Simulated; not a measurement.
# Bands of TaAs along high-symmetry lines, by element

TaAs, tetragonal, space group I4₁md (No. 109); a = 3.444 Å and c = 11.736 Å. Computed with r²SCAN (a plane-wave cutoff of 500 eV and 14 × 14 × 14 k-points). The size of the dots shows how much of each state lies on each element, as shares of the weight projected on atoms.

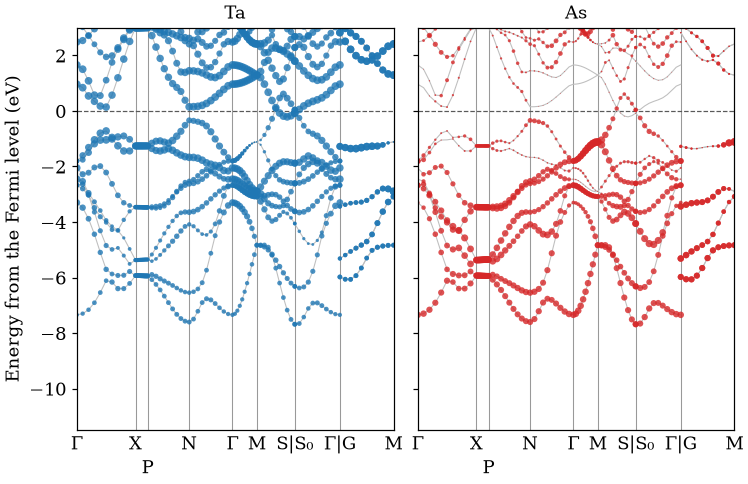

Within 0.3 eV of the Fermi level the states on these lines have 90 % of their weight on Ta and 10 % on As. Spin–orbit coupling is left out; with Ta in the crystal it would split and shift some of these bands, gaps included.

Run time: 4.2 min on 2 threads of Arm Neoverse V2, shared host (SCF, bands and DOS, r2SCAN, TaAs, 4 atoms, k-mesh 14×14×14, cutoff 500 eV, dense mesh 24×24×24).
